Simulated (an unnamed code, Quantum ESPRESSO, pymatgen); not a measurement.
# NiS (Millerite): is the PBEsol cell converged?, part 2 of 2

The experiment: a structure determination of NiS (Millerite) (Canadian Mineralogist 12 253 1974; from the Crystallography Open Database) gives coordinates of symmetry R3m and, in the standard setting, a = 9.6190 Å, c = 3.1499 Å; the temperature isn't stated. Of 1 other database entry left by a screen for date, conditions and known doubts (one for each paper, copies merged, outliers from papers on other subjects dropped), 1 agrees within 0.3 % on the edges; its volume differs by -0.5 %. The database also has entries of this formula in P6_3/mmc and P6_3mc, which weren't examined. The calculations give a static lattice, without the thermal and zero-point expansion that the measured cell holds, so a cell somewhat smaller than measured can be the better one. Before PBEsol is judged against this, how far do numerical settings move its result?

Plane-wave DFT relaxations.

So far. Step 4 (PBEsol, k-mesh 7×7×7): PBEsol, k-mesh 7×7×7: volume error -6.0 %, against -6.0 % for PBEsol; the edges move by 0.25 % at most.

## 5. PBEsol, cutoff 600 eV

Level of this step: DFT, PBEsol, plane waves, PAW files of the set soft_1, scalar-relativistic, ferromagnetic start, cell and ions relaxed at zero pressure, no thermal or zero-point expansion; PAW set soft_1 (unnamed code).

This run takes the base input with another plane-wave cutoff. Stress converges more slowly with the basis than energy does, so cells feel a low cutoff first.

The input, input.yaml:

```yaml
crystal:
  lattice:
    - [4.8095, 2.7767661197, 1.0499666667]
    - [-4.8095, 2.7767661197, 1.0499666667]
    - [0.0, -5.5535322393, 1.0499666667]
  atoms:
    - { symbol: Ni, position: [0.00019, 0.26362, 0.00019], spin: 1.0 }
    - { symbol: Ni, position: [0.00019, 0.00019, 0.26362], spin: 1.0 }
    - { symbol: Ni, position: [0.26362, 0.00019, 0.00019], spin: 1.0 }
    - { symbol: S, position: [0.7288, 0.3916, 0.7288] }
    - { symbol: S, position: [0.7288, 0.7288, 0.3916] }
    - { symbol: S, position: [0.3916, 0.7288, 0.7288] }
magnetization:
  spin_polarized: true
kpoints:
  mp_grid: { grid: [9, 9, 9] }
scf:
  occupations: { method: fermi_dirac, width: 0.05 }
hamiltonian:
  xc: pbesol
  pseudopotentials: { kind: paw, paw: { folder: soft_1 }, xc_functional: pbe }
relax:
  f_tol: 0.01
  max_steps: 60
  cell: { stress_tol: 0.02 }
output:
  forces: true
  stress: true
basis:
  ecutwfc: 600
```

Started as:

```bash
$ dft run input.yaml --threads 4 --pin off --max-ram 10240MiB --backend cpu --events-out ev --progress --plain --runs-dir out
```

Numbers of over 12 decimals in the logs are rounded to 6 here.

Log:

```text
[...]
Crystal: 6 atoms, lattice volume = 84.133 Å³
Basis set: ecut = 600 eV, 2813 PW (Γ), exchange–correlation on 96×96×96 points (8 copies of the dense FFT grid, shifted against one another)
Bands: 45, of which v1, the nominal top of the filled ones, is band 36 counted from 1 (35 counted from 0)
Symmetry: 6 space group operations
[...]
- [-4.705406, 2.716667, 1.031237]
    - [0, -5.433335, 1.031237]
  atoms:
    - { symbol: Ni, position: [0.00314014, 0.267769, 0.00314014] }
    - { symbol: Ni, position: [0.00314014, 0.00314014, 0.267769] }
    - { symbol: Ni, position: [0.267769, 0.00314014, 0.00314014] }
    - { symbol: S, position: [0.725407, 0.388337, 0.725407] }
    - { symbol: S, position: [0.725407, 0.725407, 0.388337] }
    - { symbol: S, position: [0.388337, 0.725407, 0.725407] }
[key lines of the parts left out:]
SCF converged after 10 iterations
Magnetization: 0.0000 μB (36.0000 up, 36.0000 down)
Free energy (F): -20072.451390 eV
Fermi energy:    13.236093 eV
P = ⅓ Tr σ = 0.0037 GPa (0.037 kbar)
```

Wall time 3 min (4 threads of Arm Neoverse V2, shared host); peak memory 1 GiB.

Conventional cell: a = 9.4108 Å (-2.16 %), c = 3.0937 Å (-1.78 %); volume 13.182 Å³ an atom; the starting moments died out.

PBEsol, cutoff 600 eV: volume error -6.0 %, against -6.0 % for PBEsol; the edges move by 0.00 % at most.

## 6. PBEsol, no spin

Spin polarisation is switched off, as a check that the run whose moments died equals one without spin.

input.yaml, the sections that differ from step 5:

```yaml
crystal:
  lattice:
    - [4.8095, 2.7767661197, 1.0499666667]
    - [-4.8095, 2.7767661197, 1.0499666667]
    - [0.0, -5.5535322393, 1.0499666667]
  atoms:
    - { symbol: Ni, position: [0.00019, 0.26362, 0.00019] }
    - { symbol: Ni, position: [0.00019, 0.00019, 0.26362] }
    - { symbol: Ni, position: [0.26362, 0.00019, 0.00019] }
    - { symbol: S, position: [0.7288, 0.3916, 0.7288] }
    - { symbol: S, position: [0.7288, 0.7288, 0.3916] }
    - { symbol: S, position: [0.3916, 0.7288, 0.7288] }
scf:
  occupations: { method: fermi_dirac, width: 0.05 }
  max_iter: 80
relax:
  f_tol: 0.01
  max_steps: 30
  cell: { stress_tol: 0.02 }
# kpoints, hamiltonian, output: as in step 5
# magnetization: removed
# basis: removed
```

Log:

```text
[...]
Crystal: 6 atoms, lattice volume = 84.133 Å³
Basis set: ecut = 420 eV, 1659 PW (Γ), exchange–correlation on 80×80×80 points (8 copies of the dense FFT grid, shifted against one another)
Bands: 44, of which v1, the nominal top of the filled ones, is band 36 counted from 1 (35 counted from 0)
Symmetry: 6 space group operations
[...]
k-points: 85 of 729 (time reversal used)
[...]
- [4.705485, 2.716713, 1.031254]
    - [-4.705485, 2.716713, 1.031254]
    - [0, -5.433426, 1.031254]
  atoms:
    - { symbol: Ni, position: [0.00311979, 0.267768, 0.00311979] }
    - { symbol: Ni, position: [0.00311979, 0.00311979, 0.267768] }
    - { symbol: Ni, position: [0.267768, 0.00311979, 0.00311979] }
    - { symbol: S, position: [0.725421, 0.388351, 0.725421] }
    - { symbol: S, position: [0.725421, 0.725421, 0.388351] }
    - { symbol: S, position: [0.388351, 0.725421, 0.725421] }
[key lines of the parts left out:]
SCF converged after 8 iterations
Free energy (F): -20072.438688 eV
Fermi energy:    13.236765 eV
P = ⅓ Tr σ = 0.0105 GPa (0.105 kbar)
```

Elapsed: 47 s, on 4 threads; peak memory 0.54 GiB.

Conventional cell: a = 9.4110 Å (-2.16 %), c = 3.0938 Å (-1.78 %); volume 13.183 Å³ an atom.

PBEsol, no spin: volume error -6.0 %, against -6.0 % for PBEsol; the edges move by 0.00 % at most, and both runs are without moments.

## 7. All runs together

| run | Δa (%) | Δc (%) | c/a | ΔV (%) | largest atom shift from the start (Å) | wall time |
| --- | --- | --- | --- | --- | --- | --- |
| PBEsol | -2.16 | -1.78 | 0.3287 | -6.0 | 0.012 | 2.3 min |
| PBEsol, k-mesh 4×4×4 | -2.24 | -1.78 | 0.3290 | -6.1 | 0.013 | 20 s |
| PBEsol, k-mesh 7×7×7 | -2.28 | -1.53 | 0.3300 | -6.0 | 0.012 | 66 s |
| PBEsol, cutoff 600 eV | -2.16 | -1.78 | 0.3287 | -6.0 | 0.012 | 3 min |
| PBEsol, no spin | -2.16 | -1.78 | 0.3287 | -6.0 | 0.012 | 47 s |

The measured c/a is 0.3275. Shifts are changes of fractional coordinates times the final cell. The unnamed code times are on 4 threads of Arm Neoverse V2, shared host.

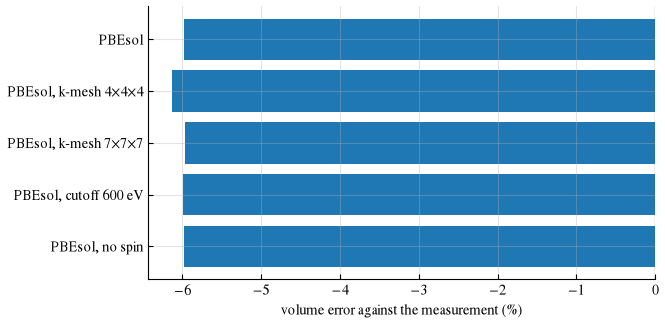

Volume error of each run; bars to the left are cells smaller than measured.

## 8. Results

```json
{
  "measured volume": "14.022 Å³ an atom",
  "PBEsol, base settings": "13.183 Å³ an atom (-6.0 %)",
  "range over the runs of the table": "-6.1 to -6.0 %"
}
```

What this shows: Among the runs of the table, settings move the PBEsol volume by 0.1 points at most (PBEsol, k-mesh 4×4×4) and single edges by 0.25 %, against a volume error of -6.0 % in the base run. A higher cutoff moves no edge by more than 0.01 %; the mesh wasn't tightened in the runs shown. Thermal and zero-point motion add to the measured volume, from a few tenths of a percent in stiff or open networks to a few percent in soft salts, soft metals and crystals of the lightest elements. A static lattice lacks it, so the fair target lies below the measured volume, by an amount that wasn't calculated. The other entries differ from the reference by up to 0.5 % in volume. The series held 15 more runs that this account leaves out, of which 6 used unsound settings on purpose and 3 others didn't finish. Their results may lie outside the ranges given here.

[Logs are printed without paths, hosts, clocks, repeated set-up lines and the standing remarks that a program may print on its own settings, such as how far it seeks lower states.]

[Hosts, paths, dates, database ids (printed as entryN), source tags and the programs' standing remarks are cut or masked in the printed files.]

[Quantum ESPRESSO's closing line is left out.]

[This study's Quantum ESPRESSO runs used version 7.5.]
